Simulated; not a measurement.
# AlC₂ (doublet): PBE, r2SCAN, PBE0, B3LYP over vertical spin and charge gaps and displaced geometries, cc-pVDZ

How well do these functionals follow the top wave-function level for AlC₂ (doublet) over vertical spin and charge gaps and displaced geometries?

The runs use an electronic-structure code, Gaussian basis; cc-pVDZ, all electrons in the functionals.

The runs, in order: PBE, r2SCAN, PBE0, B3LYP, at charge 0, doublet; charge 0, quartet; charge 1, singlet; charge 1, triplet; displaced geometry v1; displaced geometry v2.

25 further runs of the same task are left out: 3 for a known fault of the program, 6 that didn't finish, 16 set aside as unsound or not needed. Runs told in other sessions of the task aren't counted.

### Step 1. The geometry

The geometry is a PBE0/def2-TZVP stationary point (not a proven minimum).

3 atoms, charge 0, spin multiplicity 2.

Atoms are counted from 1 here; the program's logs count them from 0.

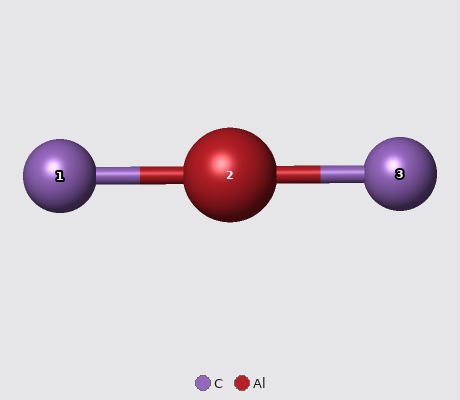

The geometry (carbon purple, aluminium red); atoms are numbered from 1 in the order of the file.

Coordinates:

```
atom   x (Å)   y (Å)    z (Å)
  C1  0.0000  0.0000   1.9201
 Al2  0.0000  0.0000   0.0000
  C3  0.0000  0.0000  -1.9201
```

No dispersion term is added. B3LYP takes the VWN-RPA correlation.

The geometry shown and the zero of energy belong to the point charge 0, doublet. The yardstick, UCCSD(T), and other wave-function levels (R restricted, U unrestricted, valence and pair active spaces) come from earlier runs.

### Step 2. PBE, charge 0, doublet

Input file in.yaml:

```yaml
crystal:
  periodic: [false, false, false]
  atoms:
    - {symbol: C, position_ang: [0.000000, 0.000000, 1.920050]}
    - {symbol: Al, position_ang: [0.000000, 0.000000, 0.000000]}
    - {symbol: C, position_ang: [0.000000, 0.000000, -1.920050]}
basis:
  gaussian: {orbitals: cc-pVDZ}
magnetization: {spin_polarized: true, initial_magnetization: 1}
hamiltonian: {xc: {name: PBE}}
output: {orbitals: {seedname: orbitals}}
```

Command:

```sh
$ dft run in.yaml --threads 1 --pin off --events-out ev --progress --plain --max-ram 2393MiB
```

The program printed (excerpt; [...] marks lines left out):

```text
Functional definition: PBE
  name "PBE"
  cite "Perdew, Burke & Ernzerhof, Phys. Rev. Lett. 77, 3865 (1996) doi:10.1103/PhysRevLett.77.3865"
  parent pbe
[...]
613 factors; their error is unknown
[...]
mean field -8653.79854257 eV, -318.0212306842 hartree, gradient 1.1e-5 eV, S^2 2.484178; 18 other end points of the search recorded, 0 dependent functions left out
reference -8653.79857360 eV, -318.0212318244 hartree; 13, 12 occupied and 33, 34 virtual orbitals, 613 factors
Total energy: -8653.79857360 eV, -318.0212318244 hartree
```

Run time: 6.5 s. Hardware: 1 thread of AMD EPYC 9R45, shared host.

From the report: ⟨S²⟩ of the determinant 2.484 (pure doublet: 0.75). The determinant of PBE (⟨S²⟩ 2.48) is far from a pure spin state, so its energy mixes those of several spin states; that is harmless only where they are near-degenerate.

### Step 3. PBE, charge 0, quartet

Changes to in.yaml since step 2:

```diff
@@ -8,3 +8,3 @@
   gaussian: {orbitals: cc-pVDZ}
-magnetization: {spin_polarized: true, initial_magnetization: 1}
+magnetization: {spin_polarized: true, initial_magnetization: 3}
 hamiltonian: {xc: {name: PBE}}
```

Launched as before.

The program printed (excerpt; [...] marks lines left out):

```text
Functional definition: PBE
  name "PBE"
  cite "Perdew, Burke & Ernzerhof, Phys. Rev. Lett. 77, 3865 (1996) doi:10.1103/PhysRevLett.77.3865"
  parent pbe
[...]
613 factors; their error is unknown
[...]
mean field -8653.47477347 eV, -318.0093323893 hartree, gradient 1.4e-6 eV, S^2 4.552125; 23 other end points of the search recorded, 0 dependent functions left out
reference -8653.47480556 eV, -318.0093335684 hartree; 14, 11 occupied and 32, 35 virtual orbitals, 613 factors
Total energy: -8653.47480556 eV, -318.0093335684 hartree
```

Run time: 5.5 s. Hardware: 1 thread of AMD EPYC 9R45, shared host.

From the report: ⟨S²⟩ of the determinant 4.552 (pure quartet: 3.75). The determinant of PBE (⟨S²⟩ 4.55) is far from a pure spin state, so its energy mixes those of several spin states; that is harmless only where they are near-degenerate.

From charge 0, doublet: +7.5 kcal/mol.

### Step 4. PBE, charge 1, singlet

Changes to in.yaml since step 3:

```diff
@@ -8,3 +8,4 @@
   gaussian: {orbitals: cc-pVDZ}
-magnetization: {spin_polarized: true, initial_magnetization: 3}
+total_charge: 1
+magnetization: {spin_polarized: true, initial_magnetization: 0}
 hamiltonian: {xc: {name: PBE}}
```

Same command.

The program printed (excerpt; [...] marks lines left out):

```text
Functional definition: PBE
  name "PBE"
  cite "Perdew, Burke & Ernzerhof, Phys. Rev. Lett. 77, 3865 (1996) doi:10.1103/PhysRevLett.77.3865"
  parent pbe
[...]
613 factors; their error is unknown
[...]
mean field -8645.00497712 eV, -317.6980731143 hartree, gradient 1.3e-6 eV, S^2 2.696484; 18 other end points of the search recorded, 0 dependent functions left out
reference -8645.00501164 eV, -317.6980743831 hartree; 12, 12 occupied and 34, 34 virtual orbitals, 613 factors
Total energy: -8645.00501164 eV, -317.6980743831 hartree
```

It took 7.5 s on 1 thread of AMD EPYC 9R45, shared host.

From the report: ⟨S²⟩ of the determinant 2.696 (pure singlet: 0.00). The determinant of PBE (⟨S²⟩ 2.70) is far from a pure spin state, so its energy mixes those of several spin states; that is harmless only where they are near-degenerate.

From charge 0, doublet: +202.8 kcal/mol.

### Step 5. PBE, charge 1, triplet

Changes to in.yaml since step 4:

```diff
@@ -9,3 +9,3 @@
 total_charge: 1
-magnetization: {spin_polarized: true, initial_magnetization: 0}
+magnetization: {spin_polarized: true, initial_magnetization: 2}
 hamiltonian: {xc: {name: PBE}}
```

The command is unchanged.

The program printed (excerpt; [...] marks lines left out):

```text
Functional definition: PBE
  name "PBE"
  cite "Perdew, Burke & Ernzerhof, Phys. Rev. Lett. 77, 3865 (1996) doi:10.1103/PhysRevLett.77.3865"
  parent pbe
[...]
613 factors; their error is unknown
[...]
mean field -8644.58954391 eV, -317.6828062256 hartree, gradient 2.6e-6 eV, S^2 3.379195; 31 other end points of the search recorded, 0 dependent functions left out
reference -8644.58957923 eV, -317.6828075236 hartree; 13, 11 occupied and 33, 35 virtual orbitals, 613 factors
Total energy: -8644.58957923 eV, -317.6828075236 hartree
```

Run time: 10 s. Hardware: 1 thread of AMD EPYC 9R45, shared host.

From the report: ⟨S²⟩ of the determinant 3.379 (pure triplet: 2.00). The determinant of PBE (⟨S²⟩ 3.38) is far from a pure spin state, so its energy mixes those of several spin states; that is harmless only where they are near-degenerate.

From charge 0, doublet: +212.4 kcal/mol.

### Step 6. PBE, displaced geometry v1

Input file in.yaml:

```yaml
crystal:
  periodic: [false, false, false]
  atoms:
    - {symbol: C, position_ang: [-0.015433, -0.009008, 1.941690]}
    - {symbol: Al, position_ang: [-0.016266, -0.025151, 0.010487]}
    - {symbol: C, position_ang: [0.031698, 0.034159, -1.952177]}
basis:
  gaussian: {orbitals: cc-pVDZ}
magnetization: {spin_polarized: true, initial_magnetization: 1}
hamiltonian: {xc: {name: PBE}}
output: {orbitals: {seedname: orbitals}}
```

The command is unchanged.

The program printed (excerpt; [...] marks lines left out):

```text
Functional definition: PBE
  name "PBE"
  cite "Perdew, Burke & Ernzerhof, Phys. Rev. Lett. 77, 3865 (1996) doi:10.1103/PhysRevLett.77.3865"
  parent pbe
[...]
613 factors; their error is unknown
[...]
mean field -8653.80637153 eV, -318.0215183931 hartree, gradient 1.5e-5 eV, S^2 2.496102; 14 other end points of the search recorded, 0 dependent functions left out
reference -8653.80640255 eV, -318.0215195329 hartree; 13, 12 occupied and 33, 34 virtual orbitals, 613 factors
Total energy: -8653.80640255 eV, -318.0215195329 hartree
```

Run time: 4.1 s. Hardware: 1 thread of AMD EPYC 9R45, shared host.

From the report: ⟨S²⟩ of the determinant 2.496 (pure doublet: 0.75). The determinant of PBE (⟨S²⟩ 2.50) is far from a pure spin state, so its energy mixes those of several spin states; that is harmless only where they are near-degenerate.

From charge 0, doublet: -0.2 kcal/mol.

### Step 7. PBE, displaced geometry v2

Input file in.yaml:

```yaml
crystal:
  periodic: [false, false, false]
  atoms:
    - {symbol: C, position_ang: [0.084376, 0.005225, 1.915048]}
    - {symbol: Al, position_ang: [-0.080498, 0.013599, 0.006591]}
    - {symbol: C, position_ang: [-0.003878, -0.018825, -1.921639]}
basis:
  gaussian: {orbitals: cc-pVDZ}
magnetization: {spin_polarized: true, initial_magnetization: 1}
hamiltonian: {xc: {name: PBE}}
output: {orbitals: {seedname: orbitals}}
```

The command is unchanged.

The program printed (excerpt; [...] marks lines left out):

```text
Functional definition: PBE
  name "PBE"
  cite "Perdew, Burke & Ernzerhof, Phys. Rev. Lett. 77, 3865 (1996) doi:10.1103/PhysRevLett.77.3865"
  parent pbe
[...]
613 factors; their error is unknown
[...]
mean field -8653.79936391 eV, -318.0212608677 hartree, gradient 2.0e-5 eV, S^2 2.482733; 16 other end points of the search recorded, 0 dependent functions left out
reference -8653.79939450 eV, -318.0212619918 hartree; 13, 12 occupied and 33, 34 virtual orbitals, 613 factors
Total energy: -8653.79939450 eV, -318.0212619918 hartree
```

Run time: 4.2 s. Hardware: 1 thread of AMD EPYC 9R45, shared host.

From the report: ⟨S²⟩ of the determinant 2.483 (pure doublet: 0.75). The determinant of PBE (⟨S²⟩ 2.48) is far from a pure spin state, so its energy mixes those of several spin states; that is harmless only where they are near-degenerate.

From charge 0, doublet: 0.0 kcal/mol.

### Step 8. r2SCAN, charge 0, doublet

Input file in.yaml:

```yaml
crystal:
  periodic: [false, false, false]
  atoms:
    - {symbol: C, position_ang: [0.000000, 0.000000, 1.920050]}
    - {symbol: Al, position_ang: [0.000000, 0.000000, 0.000000]}
    - {symbol: C, position_ang: [0.000000, 0.000000, -1.920050]}
basis:
  gaussian: {orbitals: cc-pVDZ}
magnetization: {spin_polarized: true, initial_magnetization: 1}
hamiltonian: {xc: {name: r2SCAN}}
output: {forces: true}
```

The command is unchanged.

The program printed:

```text
Functional definition: r2SCAN
  name "r2SCAN"
  cite "Furness, Kaplan, Ning, Perdew & Sun, J. Phys. Chem. Lett. 11, 8208 (2020) doi:10.1021/acs.jpclett.0c02405"
  cite "Furness, Kaplan, Ning, Perdew & Sun, J. Phys. Chem. Lett. 11, 9248 (2020) doi:10.1021/acs.jpclett.0c03077"
  parent r2scan
  parameter k0 = 0.174
  parameter k1 = 0.065
  parameter a1 = 4.9479
  exchange = r2scan_x(k0 = k0, k1 = k1, a1 = a1)
  correlation = r2scan_c
613 factors; their error is unknown
mean field evaluation 1: about -8653.6051 eV, gradient 2.0e1 eV
mean field evaluation 2: about -8638.4781 eV, gradient 4.4e1 eV
mean field evaluation 4: about -8656.7701 eV, gradient 4.7e0 eV
mean field evaluation 8: about -8657.0067 eV, gradient 2.4e-1 eV
mean field evaluation 16: about -8657.3843 eV, gradient 1.4e0 eV
mean field evaluation 32: about -8658.4217 eV, gradient 4.4e-1 eV
mean field evaluation 64: about -8653.6051 eV, gradient 2.0e1 eV
mean field evaluation 96: about -8655.3497 eV, gradient 5.7e-2 eV
mean field evaluation 128: about -8657.0341 eV, gradient 4.8e-1 eV
mean field evaluation 160: about -8657.4361 eV, gradient 2.1e-2 eV
mean field evaluation 192: about -8657.1927 eV, gradient 1.2e0 eV
mean field evaluation 224: about -8656.3265 eV, gradient 4.9e-1 eV
mean field evaluation 256: about -8657.6687 eV, gradient 3.1e-1 eV
mean field -8658.42637119 eV, -318.1913002491 hartree, gradient 9.2e-6 eV, S^2 2.622389; 15 other end points of the search recorded, 0 dependent functions left out
the calculation of the forces begins
reference -8658.42638356 eV, -318.1913007035 hartree; 13, 12 occupied and 33, 34 virtual orbitals, 613 factors
WARN: the results are in doubt because the forces break the atoms' symmetry
Total energy: -8658.42638356 eV, -318.1913007035 hartree
Atom 0 at     0.000000     0.000000     1.920050 Å, force    -0.000000     0.000000     0.167881 eV/Å
Atom 1 at     0.000000     0.000000     0.000000 Å, force     0.000000    -0.000000     0.160254 eV/Å
Atom 2 at     0.000000     0.000000    -1.920050 Å, force    -0.000000     0.000000    -0.328135 eV/Å
Dipole moment:     0.000000     0.000000     0.286349 e Å
In doubt: the forces break the atoms' symmetry
```

Wall time 20 s (1 thread of AMD EPYC 9R45, shared host).

From the report: ⟨S²⟩ of the determinant 2.622 (pure doublet: 0.75). The determinant of r2SCAN (⟨S²⟩ 2.62) is far from a pure spin state, so its energy mixes those of several spin states; that is harmless only where they are near-degenerate. Mind the lines of doubt at the end of the log.

### Step 9. r2SCAN, charge 0, quartet

Changes to in.yaml since step 8:

```diff
@@ -8,3 +8,3 @@
   gaussian: {orbitals: cc-pVDZ}
-magnetization: {spin_polarized: true, initial_magnetization: 1}
+magnetization: {spin_polarized: true, initial_magnetization: 3}
 hamiltonian: {xc: {name: r2SCAN}}
```

Launched as before.

The program printed:

```text
Functional definition: r2SCAN
  name "r2SCAN"
  cite "Furness, Kaplan, Ning, Perdew & Sun, J. Phys. Chem. Lett. 11, 8208 (2020) doi:10.1021/acs.jpclett.0c02405"
  cite "Furness, Kaplan, Ning, Perdew & Sun, J. Phys. Chem. Lett. 11, 9248 (2020) doi:10.1021/acs.jpclett.0c03077"
  parent r2scan
  parameter k0 = 0.174
  parameter k1 = 0.065
  parameter a1 = 4.9479
  exchange = r2scan_x(k0 = k0, k1 = k1, a1 = a1)
  correlation = r2scan_c
613 factors; their error is unknown
mean field evaluation 1: about -8653.6839 eV, gradient 2.2e1 eV
mean field evaluation 2: about -8640.8586 eV, gradient 4.2e1 eV
mean field evaluation 4: about -8657.1101 eV, gradient 1.4e0 eV
mean field evaluation 8: about -8657.1047 eV, gradient 4.9e-1 eV
mean field evaluation 16: about -8657.6785 eV, gradient 1.5e-1 eV
mean field evaluation 32: about -8657.0985 eV, gradient 1.6e0 eV
mean field evaluation 64: about -8657.4322 eV, gradient 4.2e0 eV
mean field evaluation 96: about -8657.4631 eV, gradient 4.0e-6 eV
mean field evaluation 128: about -8656.4325 eV, gradient 7.4e-1 eV
mean field evaluation 160: about -8658.1518 eV, gradient 3.8e-6 eV
mean field -8658.15184494 eV, -318.1812115953 hartree, gradient 3.8e-6 eV, S^2 4.667151; 17 other end points of the search recorded, 0 dependent functions left out
the calculation of the forces begins
reference -8658.15185729 eV, -318.1812120491 hartree; 14, 11 occupied and 32, 35 virtual orbitals, 613 factors
WARN: the results are in doubt because the forces break the atoms' symmetry
Total energy: -8658.15185729 eV, -318.1812120491 hartree
Atom 0 at     0.000000     0.000000     1.920050 Å, force    -0.000000     0.000000     0.341916 eV/Å
Atom 1 at     0.000000     0.000000     0.000000 Å, force    -0.000000    -0.000000     0.105608 eV/Å
Atom 2 at     0.000000     0.000000    -1.920050 Å, force     0.000000     0.000000    -0.447523 eV/Å
Dipole moment:     0.000000     0.000000     0.203235 e Å
In doubt: the forces break the atoms' symmetry
```

It took 10 s on 1 thread of AMD EPYC 9R45, shared host.

From the report: ⟨S²⟩ of the determinant 4.667 (pure quartet: 3.75). The determinant of r2SCAN (⟨S²⟩ 4.67) is far from a pure spin state, so its energy mixes those of several spin states; that is harmless only where they are near-degenerate. Mind the lines of doubt at the end of the log.

From charge 0, doublet: +6.3 kcal/mol.

### Step 10. r2SCAN, charge 1, singlet

Changes to in.yaml since step 9:

```diff
@@ -8,3 +8,4 @@
   gaussian: {orbitals: cc-pVDZ}
-magnetization: {spin_polarized: true, initial_magnetization: 3}
+total_charge: 1
+magnetization: {spin_polarized: true, initial_magnetization: 0}
 hamiltonian: {xc: {name: r2SCAN}}
```

Launched as before.

The program printed:

```text
Functional definition: r2SCAN
  name "r2SCAN"
  cite "Furness, Kaplan, Ning, Perdew & Sun, J. Phys. Chem. Lett. 11, 8208 (2020) doi:10.1021/acs.jpclett.0c02405"
  cite "Furness, Kaplan, Ning, Perdew & Sun, J. Phys. Chem. Lett. 11, 9248 (2020) doi:10.1021/acs.jpclett.0c03077"
  parent r2scan
  parameter k0 = 0.174
  parameter k1 = 0.065
  parameter a1 = 4.9479
  exchange = r2scan_x(k0 = k0, k1 = k1, a1 = a1)
  correlation = r2scan_c
613 factors; their error is unknown
mean field evaluation 1: about -8642.6699 eV, gradient 2.3e1 eV
mean field evaluation 2: about -8622.9284 eV, gradient 5.0e1 eV
mean field evaluation 4: about -8646.8017 eV, gradient 1.6e0 eV
mean field evaluation 8: about -8646.8213 eV, gradient 2.4e-3 eV
mean field evaluation 16: about -8646.7934 eV, gradient 4.3e-6 eV
mean field evaluation 32: about -8649.0701 eV, gradient 2.5e-5 eV
mean field evaluation 64: about -8650.0675 eV, gradient 3.8e-6 eV
mean field evaluation 96: about -8647.5655 eV, gradient 7.7e-2 eV
mean field evaluation 128: about -8647.4223 eV, gradient 2.7e0 eV
mean field evaluation 160: about -8648.1321 eV, gradient 3.6e-1 eV
mean field evaluation 192: about -8647.6823 eV, gradient 8.1e-1 eV
mean field evaluation 224: about -8648.9720 eV, gradient 6.7e-1 eV
mean field evaluation 256: about -8648.0661 eV, gradient 9.6e0 eV
mean field -8650.06746684 eV, -317.8841161801 hartree, gradient 3.8e-6 eV, S^2 2.840150; 16 other end points of the search recorded, 0 dependent functions left out
the calculation of the forces begins
reference -8650.06747954 eV, -317.8841166466 hartree; 12, 12 occupied and 34, 34 virtual orbitals, 613 factors
Total energy: -8650.06747954 eV, -317.8841166466 hartree
Atom 0 at     0.000000     0.000000     1.920050 Å, force    -0.000000     0.000000    -0.774890 eV/Å
Atom 1 at     0.000000     0.000000     0.000000 Å, force    -0.000000    -0.000000     0.000000 eV/Å
Atom 2 at     0.000000     0.000000    -1.920050 Å, force     0.000000     0.000000     0.774890 eV/Å
Dipole moment:     0.000000     0.000000     0.000000 e Å
```

It took 17 s on 1 thread of AMD EPYC 9R45, shared host.

From the report: ⟨S²⟩ of the determinant 2.840 (pure singlet: 0.00). The determinant of r2SCAN (⟨S²⟩ 2.84) is far from a pure spin state, so its energy mixes those of several spin states; that is harmless only where they are near-degenerate.

From charge 0, doublet: +192.8 kcal/mol.

### Step 11. r2SCAN, charge 1, triplet

Changes to in.yaml since step 10:

```diff
@@ -9,3 +9,3 @@
 total_charge: 1
-magnetization: {spin_polarized: true, initial_magnetization: 0}
+magnetization: {spin_polarized: true, initial_magnetization: 2}
 hamiltonian: {xc: {name: r2SCAN}}
```

The command is unchanged.

The program printed:

```text
Functional definition: r2SCAN
  name "r2SCAN"
  cite "Furness, Kaplan, Ning, Perdew & Sun, J. Phys. Chem. Lett. 11, 8208 (2020) doi:10.1021/acs.jpclett.0c02405"
  cite "Furness, Kaplan, Ning, Perdew & Sun, J. Phys. Chem. Lett. 11, 9248 (2020) doi:10.1021/acs.jpclett.0c03077"
  parent r2scan
  parameter k0 = 0.174
  parameter k1 = 0.065
  parameter a1 = 4.9479
  exchange = r2scan_x(k0 = k0, k1 = k1, a1 = a1)
  correlation = r2scan_c
613 factors; their error is unknown
mean field evaluation 1: about -8643.4844 eV, gradient 2.3e1 eV
mean field evaluation 2: about -8630.2459 eV, gradient 4.3e1 eV
mean field evaluation 4: about -8648.0054 eV, gradient 4.8e0 eV
mean field evaluation 8: about -8648.2813 eV, gradient 1.6e-1 eV
mean field evaluation 16: about -8648.2606 eV, gradient 1.7e-4 eV
mean field evaluation 32: about -8648.9883 eV, gradient 5.6e-1 eV
mean field evaluation 64: about -8649.0232 eV, gradient 1.6e-3 eV
mean field evaluation 96: about -8648.2606 eV, gradient 4.8e-4 eV
mean field evaluation 128: about -8647.3698 eV, gradient 4.6e0 eV
mean field evaluation 160: about -8647.5659 eV, gradient 8.1e-2 eV
mean field evaluation 192: about -8648.5909 eV, gradient 5.2e-1 eV
mean field evaluation 224: about -8648.8954 eV, gradient 5.1e-1 eV
mean field evaluation 256: about -8649.3317 eV, gradient 1.4e0 eV
mean field evaluation 288: about -8648.9538 eV, gradient 7.8e-1 eV
mean field -8649.47068850 eV, -317.8621849806 hartree, gradient 3.9e-6 eV, S^2 3.655632; 24 other end points of the search recorded, 0 dependent functions left out
the calculation of the forces begins
reference -8649.47070115 eV, -317.8621854455 hartree; 13, 11 occupied and 33, 35 virtual orbitals, 613 factors
WARN: the results are in doubt because the forces break the atoms' symmetry
Total energy: -8649.47070115 eV, -317.8621854455 hartree
Atom 0 at     0.000000     0.000000     1.920050 Å, force    -0.000000     0.039468     0.889549 eV/Å
Atom 1 at     0.000000     0.000000     0.000000 Å, force    -0.000000    -0.078935    -1.578620 eV/Å
Atom 2 at     0.000000     0.000000    -1.920050 Å, force     0.000000     0.039468     0.689072 eV/Å
Dipole moment:     0.000000    -0.035080    -0.002610 e Å
In doubt: the forces break the atoms' symmetry
```

Wall time 19 s (1 thread of AMD EPYC 9R45, shared host).

From the report: ⟨S²⟩ of the determinant 3.656 (pure triplet: 2.00). The determinant of r2SCAN (⟨S²⟩ 3.66) is far from a pure spin state, so its energy mixes those of several spin states; that is harmless only where they are near-degenerate. Mind the lines of doubt at the end of the log.

From charge 0, doublet: +206.5 kcal/mol.

(Part 1 of 3 ends here.)
